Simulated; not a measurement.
## Run report: TaWC, geometry relaxation (part 1 of 2)

TaWC (9 atoms in the cell), computed with DFT r2SCAN, scalar-relativistic, plane waves, PAW, no spin polarisation.

The structure derives from an entry of the Crystallography Open Database. It belongs to a series of runs on one base structure; here: 3 of 6 Ta sites taken by W, cell and atoms relaxed. Figures and captions count atoms from 1; the log counts them from 0 in places.

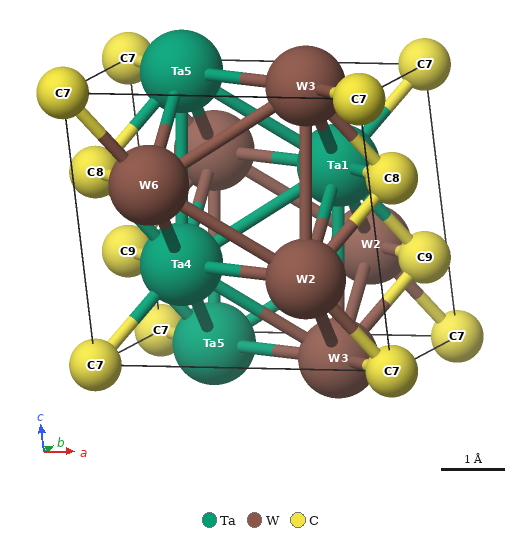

Fig. 1: The starting structure (ball-and-stick view of the cell of the calculation, seen slightly off an axis; atoms are numbered from 1 in the order of the input). Near neighbours in the crystal (not all of them lie inside the picture): Ta has 3 C at 2.15 Å, 4 Ta at 2.96 to 3.01 Å and 8 W at 2.96 to 3.08 Å; W has 3 C at 2.15 Å, 7 Ta at 2.96 to 3.08 Å and 5 W at 2.96 to 3.08 Å; Ta has 3 C at 2.15 Å, 5 Ta at 2.96 to 3.08 Å and 7 W at 2.96 to 3.08 Å; W has 3 C at 2.15 Å, 8 Ta at 2.96 to 3.08 Å and 4 W at 2.96 to 3.01 Å; C has 3 Ta at 2.15 Å and 3 W at 2.15 Å.

Key numbers:

```tsv
quantity	value
outcome	converged
space group (tolerance 0.01 Å)	Cm (8)
electrons treated	93
free energy	−61782.9863 eV
Fermi energy	20.135 eV
gap on the k-point mesh	none (metallic)
pressure	0.00 GPa
final volume	117.81 Å³
largest force (length of the vector) at the end	0.007 eV/Å
final cell	a = 4.765 Å, b = 5.350 Å, c = 5.340 Å, α = 120.06°, β = 90.12°, γ = 89.76°
hardware	2 threads of Intel Xeon (Granite Rapids), 176 GiB of memory available, shared host
wall time	15 min (CPU time 29 min)
peak memory	2.1 GiB
```

Remarks:

Spin–orbit coupling is left out, which matters for Ta and W.

Input:
```yaml
crystal:
  lattice:
    - [0.0, 0.0, -4.7973489238]
    - [-4.6201049917, -2.6674188607, 0.0]
    - [0.0, 5.3348377213, 0.0]
  atoms:
    - { symbol: Ta, position: [0.7462693531, 0.6666666667, 0.6666666667] }
    - { symbol: W, position: [0.7462693531, 0.0, 0.3333333333] }
    - { symbol: W, position: [0.7462693531, 0.3333333333, 1.0] }
    - { symbol: Ta, position: [0.2537306469, 0.3333333333, 0.3333333333] }
    - { symbol: Ta, position: [0.2537306469, 0.6666666667, 1.0] }
    - { symbol: W, position: [0.2537306469, 1.0, 0.6666666667] }
    - { symbol: C, position: [0.0, 0.0, 0.0] }
    - { symbol: C, position: [0.0, 0.3333333333, 0.6666666667] }
    - { symbol: C, position: [0.0, 0.6666666667, 0.3333333333] }
basis:
  ecutwfc: 500
kpoints:
  mp_grid: { grid: [8, 12, 12] }
hamiltonian:
  xc: r2scan
scf:
  occupations: { method: gaussian, width: 0.1 }
output:
  forces: true
  stress: true
  eigenvalues: true
relax:
  adjacent_minimum: "off"
  f_tol: 0.015
  max_steps: 60
  cell: { stress_tol: 0.15 }
```

Command:
```bash
dft run input.yaml --threads 2 --pin off --max-ram 5120MiB --backend cpu --events-out ev --progress --plain --runs-dir out
```

Output:
```
Engine: dft, x86_64-unknown-linux-gnu
Pseudopotentials: kind: paw
Pseudopotential: Ta, paw, valence charge 13, recommended cutoff 500 eV (meta_gga), Ta.paw
Pseudopotential: W, paw, valence charge 14, recommended cutoff 500 eV (meta_gga), W.paw
Pseudopotential: C, paw, valence charge 4, recommended cutoff 500 eV (meta_gga), C.paw
Functional definition: r2SCAN
  parameter k0 = 0.174
  parameter k1 = 0.065
  parameter a1 = 4.9479
  exchange = r2scan_x(k0 = k0, k1 = k1, a1 = a1)
  correlation = r2scan_c
Crystal: 9 atoms, lattice volume = 118.243 Å³
Basis set: ecut = 500 eV, 2969 PW (Γ), exchange–correlation on 144×160×160 points (64 copies of the dense FFT grid, shifted against one another)
Bands: 56, of which v1, the nominal top of the filled ones, is band 47 counted from 1 (46 counted from 0)
Symmetry: 2 space group operations
Space group: Cm (ITA 8), of the structure as read, at distance tolerance 4.9e-5 Å
k-points: 320 of 1152 (time reversal used)
Non-local potential: Ta, projectors of the file, l = 0: 3, l = 1: 2, l = 2: 2, l = 3: 1
Non-local potential: W, projectors of the file, l = 0: 3, l = 1: 2, l = 2: 2, l = 3: 1
Non-local potential: C, projectors of the file, l = 0: 2, l = 1: 2, l = 2: 1
PAW form: soft (Blöchl's): semilocal exchange-correlation on the pseudo side does not see the compensation charge
PAW frozen core: Ta, regenerated for the run's functional (the file was generated under x = pbe(κ = 0.804, μ = 0.2195149727645171), c = pbe(β = 0.06672455060314922))
PAW frozen core: W, regenerated for the run's functional (the file was generated under x = pbe(κ = 0.804, μ = 0.2195149727645171), c = pbe(β = 0.06672455060314922))
PAW frozen core: C, regenerated for the run's functional (the file was generated under x = pbe(κ = 0.804, μ = 0.2195149727645171), c = pbe(β = 0.06672455060314922))
PAW one-centre angular grid: Ta, 590 points (default); XC on 160 Gauss nodes
PAW one-centre angular grid: W, 590 points (default); XC on 160 Gauss nodes
PAW one-centre angular grid: C, 302 points (default); XC on 239 of its mesh's 2573 points in the sphere
Initial density: superposition of atomic densities (neutral atoms: chi_scale 0, normalization atom), corrected by the library's trained network
Initial wavefunctions: pseudopotential atomic-orbital guess
Functional: x = r2scan, c = r2scan; τ floored in thin density (d = 2e-4 eV/Å³)
SCF iter   1: F=—  HF=-61782.759325 eV  |F-HF|=—  |Δ(HF+E_count)|=         —  Δρ=7.35e-3  dr2=4.12e-2  dr2_τ=5.97e-1  ethr=1.77e-3  ⟨swp⟩=6.4  Hψ=69176  notcnv=0
preconditioner: auto → Kerker (q_TF=auto, 2.621 Å⁻¹)  [metal: Δε(μ)=0.006 eV  Ē_g=7.253 eV  σ=0.100 eV  W_gap=0.03  n_scr=28 (ndim 8)  ℏωp=22.9 eV  f_vac=0.000  D(μ)=2.94/eV (n_scr^D=20)]
SCF iter   2: F=—  HF=-61782.928787 eV  |F-HF|=—  |Δ(HF+E_count)|=   1.69e-1  Δρ=4.79e-3  dr2=1.29e-2  dr2_τ=1.95e-3  ethr=4.43e-5  ⟨swp⟩=2.3  Hψ=32583  notcnv=0  defer=64
SCF iter   3: F=—  HF=-61782.934870 eV  |F-HF|=—  |Δ(HF+E_count)|=   6.08e-3  Δρ=1.92e-3  dr2=2.57e-3  dr2_τ=3.26e-4  ethr=1.39e-5  ⟨swp⟩=2.6  Hψ=23997  notcnv=0  defer=64
SCF iter   4: F=—  HF=-61782.936172 eV  |F-HF|=—  |Δ(HF+E_count)|=   1.30e-3  Δρ=3.27e-4  dr2=1.57e-4  dr2_τ=1.79e-5  ethr=2.77e-6  ⟨swp⟩=2.0  Hψ=24180  notcnv=0  defer=64
SCF iter   5: F=—  HF=-61782.936192 eV  |F-HF|=—  |Δ(HF+E_count)|=   2.01e-5  Δρ=1.47e-4  dr2=5.43e-5  dr2_τ=8.95e-6  ethr=1.69e-7  ⟨swp⟩=2.0  Hψ=24209  notcnv=0  defer=64
SCF iter   6: F=—  HF=-61782.936194 eV  |F-HF|=—  |Δ(HF+E_count)|=   2.07e-6  Δρ=4.02e-5  dr2=2.17e-6  dr2_τ=2.58e-7  ethr=5.84e-8  ⟨swp⟩=2.0  Hψ=23006  notcnv=0  defer=64
SCF iter   7: F=—  HF=-61782.936195 eV  |F-HF|=—  |Δ(HF+E_count)|=   8.90e-7  Δρ=1.23e-5  dr2=3.40e-7  dr2_τ=6.08e-8  ethr=2.34e-9  ⟨swp⟩=2.0  Hψ=24277  notcnv=0  defer=64
SCF iter   8: F=-61782.936195 eV  HF=-61782.936195 eV  |F-HF|=1.00e-8  |Δ(HF+E_count)|=   3.22e-8  Δρ=3.96e-6  dr2=2.56e-8  dr2_τ=4.47e-9  ethr=1.08e-10  ⟨swp⟩=10.9  Hψ=74161  notcnv=0
SCF 1 converged in 8 iterations: F = -61782.936195 eV  dr2 = 2.56e-8
  greatest PAW one-centre occupation: 0.999 electrons in one spin orbital (limit 2), on the W atom at site 5 (counted from 0), in its partial waves of l = 0
relax step   1: F+E_penalty+E_count = -61782.93619514 eV  Δ(F+E_penalty+E_count) = +0.000e0 eV  max|allowed force component| = 5.504e-1 eV/Å  Δτ_max = 0.0000 Å  P = -1.500 GPa  Ω = 118.243 Å³  (8 SCF iters, dr2 threshold 1.00e-7 eV, accepted)
Crystal: 9 atoms, lattice volume = 116.296 Å³
Basis set: ecut = 500 eV, 2925 PW (Γ), exchange–correlation on 144×160×160 points (64 copies of the dense FFT grid, shifted against one another)
Initial density: handed on by an earlier stage of this run
Initial wavefunctions: those handed on with the density
iter 1 solved again at ethr=1.24e-4 eV; its pass at ethr=3.10e-3 eV (dr2=1.16e-1 eV) is discarded
SCF iter   1: F=—  HF=-61782.120871 eV  |F-HF|=—  |Δ(HF+E_count)|=         —  Δρ=8.38e-3  dr2=1.16e-1  dr2_τ=2.08e0  ethr=1.24e-4  ⟨swp⟩=1.0  Hψ=103189  notcnv=0
preconditioner: auto → Kerker (q_TF=auto, 2.629 Å⁻¹)  [metal: Δε(μ)=0.006 eV  Ē_g=7.347 eV  σ=0.100 eV  W_gap=0.03  n_scr=26 (ndim 8)  ℏωp=23.1 eV  f_vac=0.000  D(μ)=2.90/eV (n_scr^D=20)]
SCF iter   2: F=—  HF=-61782.814818 eV  |F-HF|=—  |Δ(HF+E_count)|=   6.94e-1  Δρ=5.14e-3  dr2=3.41e-2  dr2_τ=1.54e-3  ethr=1.24e-4  ⟨swp⟩=2.0  Hψ=33921  notcnv=0
SCF iter   3: F=—  HF=-61782.815263 eV  |F-HF|=—  |Δ(HF+E_count)|=   4.46e-4  Δρ=1.28e-3  dr2=3.34e-3  dr2_τ=5.86e-4  ethr=3.66e-5  ⟨swp⟩=2.0  Hψ=23902  notcnv=0
SCF iter   4: F=—  HF=-61782.815218 eV  |F-HF|=—  |Δ(HF+E_count)|=   4.57e-5  Δρ=5.19e-4  dr2=5.72e-4  dr2_τ=1.01e-4  ethr=3.60e-6  ⟨swp⟩=2.0  Hψ=24385  notcnv=0
SCF iter   5: F=—  HF=-61782.815212 eV  |F-HF|=—  |Δ(HF+E_count)|=   5.35e-6  Δρ=3.01e-4  dr2=1.53e-4  dr2_τ=1.30e-5  ethr=6.15e-7  ⟨swp⟩=2.0  Hψ=22895  notcnv=0
SCF iter   6: F=—  HF=-61782.815218 eV  |F-HF|=—  |Δ(HF+E_count)|=   6.12e-6  Δρ=8.28e-5  dr2=1.32e-5  dr2_τ=1.46e-6  ethr=1.64e-7  ⟨swp⟩=2.0  Hψ=24359  notcnv=0
SCF iter   7: F=—  HF=-61782.815220 eV  |F-HF|=—  |Δ(HF+E_count)|=   1.22e-6  Δρ=3.06e-5  dr2=1.35e-6  dr2_τ=9.26e-8  ethr=1.42e-8  ⟨swp⟩=2.0  Hψ=24960  notcnv=0
SCF iter   8: F=-61782.815220 eV  HF=-61782.815220 eV  |F-HF|=2.55e-8  |Δ(HF+E_count)|=   3.45e-7  Δρ=6.16e-6  dr2=6.68e-8  dr2_τ=1.75e-8  ethr=9.68e-10  ⟨swp⟩=6.9  Hψ=74222  notcnv=0
SCF 2 converged in 8 iterations: F = -61782.815220 eV  dr2 = 6.68e-8
relax step   2: F+E_penalty+E_count = -61782.81522000 eV  Δ(F+E_penalty+E_count) = +1.210e-1 eV  max|allowed force component| = 1.228e0 eV/Å  Δτ_max = 0.0856 Å  P = +3.757 GPa  Ω = 116.296 Å³  energy of the carried Pulay correction = +9.376e-4 eV  (8 SCF iters, dr2 threshold 9.00e-7 eV, rejected (line search))
Crystal: 9 atoms, lattice volume = 118.021 Å³
Basis set: ecut = 500 eV, 2971 PW (Γ), exchange–correlation on 144×160×160 points (64 copies of the dense FFT grid, shifted against one another)
iter 1 solved again at ethr=6.54e-5 eV; its pass at ethr=3.10e-3 eV (dr2=6.08e-2 eV) is discarded
SCF iter   1: F=—  HF=-61782.683731 eV  |F-HF|=—  |Δ(HF+E_count)|=         —  Δρ=5.84e-3  dr2=6.08e-2  dr2_τ=8.04e-1  ethr=6.54e-5  ⟨swp⟩=1.0  Hψ=100687  notcnv=0
preconditioner: auto → Kerker (q_TF=auto, 2.622 Å⁻¹)  [metal: Δε(μ)=0.006 eV  Ē_g=7.307 eV  σ=0.100 eV  W_gap=0.03  n_scr=26 (ndim 8)  ℏωp=22.9 eV  f_vac=0.000  D(μ)=2.84/eV (n_scr^D=20)]
SCF iter   2: F=—  HF=-61782.981673 eV  |F-HF|=—  |Δ(HF+E_count)|=   2.98e-1  Δρ=3.23e-3  dr2=1.33e-2  dr2_τ=6.89e-4  ethr=6.54e-5  ⟨swp⟩=2.0  Hψ=33920  notcnv=0
SCF iter   3: F=—  HF=-61782.982339 eV  |F-HF|=—  |Δ(HF+E_count)|=   6.66e-4  Δρ=1.12e-3  dr2=2.05e-3  dr2_τ=2.34e-4  ethr=1.43e-5  ⟨swp⟩=2.0  Hψ=22981  notcnv=0
SCF iter   4: F=—  HF=-61782.982352 eV  |F-HF|=—  |Δ(HF+E_count)|=   1.37e-5  Δρ=3.04e-4  dr2=2.37e-4  dr2_τ=4.24e-5  ethr=2.21e-6  ⟨swp⟩=2.4  Hψ=27049  notcnv=0
SCF iter   5: F=—  HF=-61782.982347 eV  |F-HF|=—  |Δ(HF+E_count)|=   5.18e-6  Δρ=1.78e-4  dr2=4.66e-5  dr2_τ=2.99e-6  ethr=2.55e-7  ⟨swp⟩=2.0  Hψ=23688  notcnv=0
SCF iter   6: F=—  HF=-61782.982354 eV  |F-HF|=—  |Δ(HF+E_count)|=   6.32e-6  Δρ=6.56e-5  dr2=9.72e-6  dr2_τ=1.22e-6  ethr=5.01e-8  ⟨swp⟩=2.0  Hψ=24044  notcnv=0
SCF iter   7: F=—  HF=-61782.982353 eV  |F-HF|=—  |Δ(HF+E_count)|=   6.58e-7  Δρ=2.88e-5  dr2=1.47e-6  dr2_τ=9.29e-8  ethr=1.04e-8  ⟨swp⟩=2.2  Hψ=23122  notcnv=0
SCF iter   8: F=—  HF=-61782.982351 eV  |F-HF|=—  |Δ(HF+E_count)|=   2.34e-6  Δρ=1.03e-5  dr2=1.92e-7  dr2_τ=1.43e-8  ethr=1.58e-9  ⟨swp⟩=2.0  Hψ=25197  notcnv=0
SCF iter   9: F=—  HF=-61782.982351 eV  |F-HF|=—  |Δ(HF+E_count)|=   8.61e-9  Δρ=3.31e-6  dr2=1.88e-8  dr2_τ=9.86e-10  ethr=2.07e-10  ⟨swp⟩=2.3  Hψ=27356  notcnv=0
SCF iter  10: F=-61782.982351 eV  HF=-61782.982351 eV  |F-HF|=4.37e-11  |Δ(HF+E_count)|=   1.38e-9  Δρ=6.29e-7  dr2=4.75e-10  dr2_τ=1.10e-10  ethr=1.00e-12  ⟨swp⟩=4.4  Hψ=81657  notcnv=0
SCF 3 converged in 10 iterations: F = -61782.982351 eV  dr2 = 4.75e-10
relax step   3: F+E_penalty+E_count = -61782.98235054 eV  Δ(F+E_penalty+E_count) = -4.616e-2 eV  max|allowed force component| = 1.492e-1 eV/Å  Δτ_max = 0.0303 Å  P = -0.698 GPa  Ω = 118.021 Å³  energy of the carried Pulay correction = +1.060e-4 eV  (10 SCF iters, accepted)
Crystal: 9 atoms, lattice volume = 117.631 Å³
Basis set: ecut = 500 eV, 2949 PW (Γ), exchange–correlation on 144×160×160 points (64 copies of the dense FFT grid, shifted against one another)
iter 1 solved again at ethr=4.56e-6 eV; its pass at ethr=3.10e-3 eV (dr2=4.24e-3 eV) is discarded
SCF iter   1: F=—  HF=-61782.975635 eV  |F-HF|=—  |Δ(HF+E_count)|=         —  Δρ=1.37e-3  dr2=3.68e-3  dr2_τ=3.05e-2  ethr=4.56e-6  ⟨swp⟩=2.0  Hψ=72771  notcnv=0
preconditioner: auto → Kerker (q_TF=auto, 2.624 Å⁻¹)  [metal: Δε(μ)=0.002 eV  Ē_g=7.324 eV  σ=0.100 eV  W_gap=0.01  n_scr=26 (ndim 8)  ℏωp=23.0 eV  f_vac=0.000  D(μ)=2.86/eV (n_scr^D=20)]
SCF iter   2: F=—  HF=-61782.986152 eV  |F-HF|=—  |Δ(HF+E_count)|=   1.05e-2  Δρ=8.00e-4  dr2=9.49e-4  dr2_τ=3.86e-5  ethr=3.96e-6  ⟨swp⟩=2.0  Hψ=30590  notcnv=0
SCF iter   3: F=—  HF=-61782.986049 eV  |F-HF|=—  |Δ(HF+E_count)|=   1.03e-4  Δρ=2.46e-4  dr2=1.32e-4  dr2_τ=2.39e-5  ethr=1.02e-6  ⟨swp⟩=2.0  Hψ=25114  notcnv=0
SCF iter   4: F=—  HF=-61782.986034 eV  |F-HF|=—  |Δ(HF+E_count)|=   1.51e-5  Δρ=9.30e-5  dr2=2.16e-5  dr2_τ=1.21e-6  ethr=1.42e-7  ⟨swp⟩=2.0  Hψ=23578  notcnv=0
SCF iter   5: F=—  HF=-61782.986032 eV  |F-HF|=—  |Δ(HF+E_count)|=   2.27e-6  Δρ=4.44e-5  dr2=5.31e-6  dr2_τ=8.47e-7  ethr=2.32e-8  ⟨swp⟩=2.0  Hψ=24226  notcnv=0
SCF iter   6: F=-61782.986031 eV  HF=-61782.986031 eV  |F-HF|=5.16e-7  |Δ(HF+E_count)|=   3.53e-7  Δρ=1.87e-5  dr2=8.49e-7  dr2_τ=1.08e-7  ethr=9.68e-10  ⟨swp⟩=5.0  Hψ=77911  notcnv=0
SCF 4 converged in 6 iterations: F = -61782.986031 eV  dr2 = 8.49e-7
relax step   4: F+E_penalty+E_count = -61782.98603075 eV  Δ(F+E_penalty+E_count) = -3.680e-3 eV  max|allowed force component| = 4.582e-2 eV/Å  Δτ_max = 0.0103 Å  P = +0.552 GPa  Ω = 117.631 Å³  energy of the carried Pulay correction = +2.931e-4 eV  (6 SCF iters, dr2 threshold 9.00e-7 eV, accepted)
Crystal: 9 atoms, lattice volume = 117.813 Å³
Basis set: ecut = 500 eV, 2967 PW (Γ), exchange–correlation on 144×160×160 points (64 copies of the dense FFT grid, shifted against one another)
iter 1 solved again at ethr=6.77e-7 eV; its pass at ethr=3.10e-3 eV (dr2=6.30e-4 eV) is discarded
SCF iter   1: F=—  HF=-61782.985736 eV  |F-HF|=—  |Δ(HF+E_count)|=         —  Δρ=4.27e-4  dr2=5.48e-4  dr2_τ=1.70e-3  ethr=6.77e-7  ⟨swp⟩=2.2  Hψ=73998  notcnv=0
preconditioner: auto → Kerker (q_TF=auto, 2.623 Å⁻¹)  [metal: Δε(μ)=0.002 eV  Ē_g=7.307 eV  σ=0.100 eV  W_gap=0.01  n_scr=26 (ndim 8)  ℏωp=22.9 eV  f_vac=0.000  D(μ)=2.86/eV (n_scr^D=20)]
SCF iter   2: F=—  HF=-61782.986498 eV  |F-HF|=—  |Δ(HF+E_count)|=   7.62e-4  Δρ=2.25e-4  dr2=1.17e-4  dr2_τ=7.10e-6  ethr=5.90e-7  ⟨swp⟩=2.4  Hψ=28060  notcnv=0
SCF iter   3: F=—  HF=-61782.986481 eV  |F-HF|=—  |Δ(HF+E_count)|=   1.68e-5  Δρ=7.46e-5  dr2=1.33e-5  dr2_τ=2.72e-6  ethr=1.26e-7  ⟨swp⟩=2.0  Hψ=25117  notcnv=0
SCF iter   4: F=—  HF=-61782.986479 eV  |F-HF|=—  |Δ(HF+E_count)|=   1.75e-6  Δρ=3.33e-5  dr2=2.91e-6  dr2_τ=8.91e-8  ethr=1.43e-8  ⟨swp⟩=2.8  Hψ=25396  notcnv=0
SCF iter   5: F=-61782.986478 eV  HF=-61782.986478 eV  |F-HF|=1.88e-7  |Δ(HF+E_count)|=   6.26e-7  Δρ=9.62e-6  dr2=2.61e-7  dr2_τ=4.07e-8  ethr=9.68e-10  ⟨swp⟩=6.8  Hψ=75067  notcnv=0
SCF 5 converged in 5 iterations: F = -61782.986478 eV  dr2 = 2.61e-7
relax step   5: F+E_penalty+E_count = -61782.98647824 eV  Δ(F+E_penalty+E_count) = -4.475e-4 eV  max|allowed force component| = 6.254e-3 eV/Å  Δτ_max = 0.0020 Å  P = -0.003 GPa  Ω = 117.813 Å³  energy of the carried Pulay correction = +2.055e-4 eV  (5 SCF iters, dr2 threshold 9.00e-7 eV, accepted)
Initial wavefunctions: pseudopotential atomic-orbital guess (no wavefunctions were taken with the density)
iter 1 solved again at ethr=2.35e-8 eV; its pass at ethr=3.10e-3 eV (dr2=2.19e-5 eV) is discarded
SCF iter   1: F=—  HF=-61782.986291 eV  |F-HF|=—  |Δ(HF+E_count)|=         —  Δρ=3.60e-5  dr2=3.30e-7  dr2_τ=6.88e-7  ethr=2.35e-8  ⟨swp⟩=4.5  Hψ=128195  notcnv=0
preconditioner: auto → Kerker (q_TF=auto, 2.623 Å⁻¹)  [metal: Δε(μ)=0.002 eV  Ē_g=7.309 eV  σ=0.100 eV  W_gap=0.01  n_scr=26 (ndim 8)  ℏωp=22.9 eV  f_vac=0.000  D(μ)=2.86/eV (n_scr^D=20)]
SCF iter   2: F=—  HF=-61782.986296 eV  |F-HF|=—  |Δ(HF+E_count)|=   4.66e-6  Δρ=1.84e-5  dr2=7.22e-8  dr2_τ=8.96e-8  ethr=3.55e-10  ⟨swp⟩=2.0  Hψ=24924  notcnv=0
SCF iter   3: F=—  HF=-61782.986297 eV  |F-HF|=—  |Δ(HF+E_count)|=   1.20e-6  Δρ=5.74e-6  dr2=2.37e-8  dr2_τ=8.05e-9  ethr=7.77e-11  ⟨swp⟩=2.8  Hψ=25465  notcnv=0
SCF iter   4: F=—  HF=-61782.986297 eV  |F-HF|=—  |Δ(HF+E_count)|=   8.28e-8  Δρ=1.40e-6  dr2=2.11e-9  dr2_τ=4.48e-10  ethr=2.54e-11  ⟨swp⟩=2.0  Hψ=23890  notcnv=0
SCF iter   5: F=-61782.986297 eV  HF=-61782.986297 eV  |F-HF|=9.46e-11  |Δ(HF+E_count)|=   6.12e-9  Δρ=3.58e-7  dr2=2.25e-10  dr2_τ=6.47e-11  ethr=1.00e-12  ⟨swp⟩=6.8  Hψ=69299  notcnv=0
SCF 6 converged in 5 iterations: F = -61782.986297 eV  dr2 = 2.25e-10
relax step   6: F+E_penalty+E_count = -61782.98629698 eV  Δ(F+E_penalty+E_count) = +1.813e-4 eV  max|allowed force component| = 6.407e-3 eV/Å  Δτ_max = 0.0000 Å  P = -0.004 GPa  Ω = 117.813 Å³  stress off target by 3.50e-2 GPa  SCF on the basis re-selected at this cell (its energy is not comparable with the rows above)  (5 SCF iters)
```
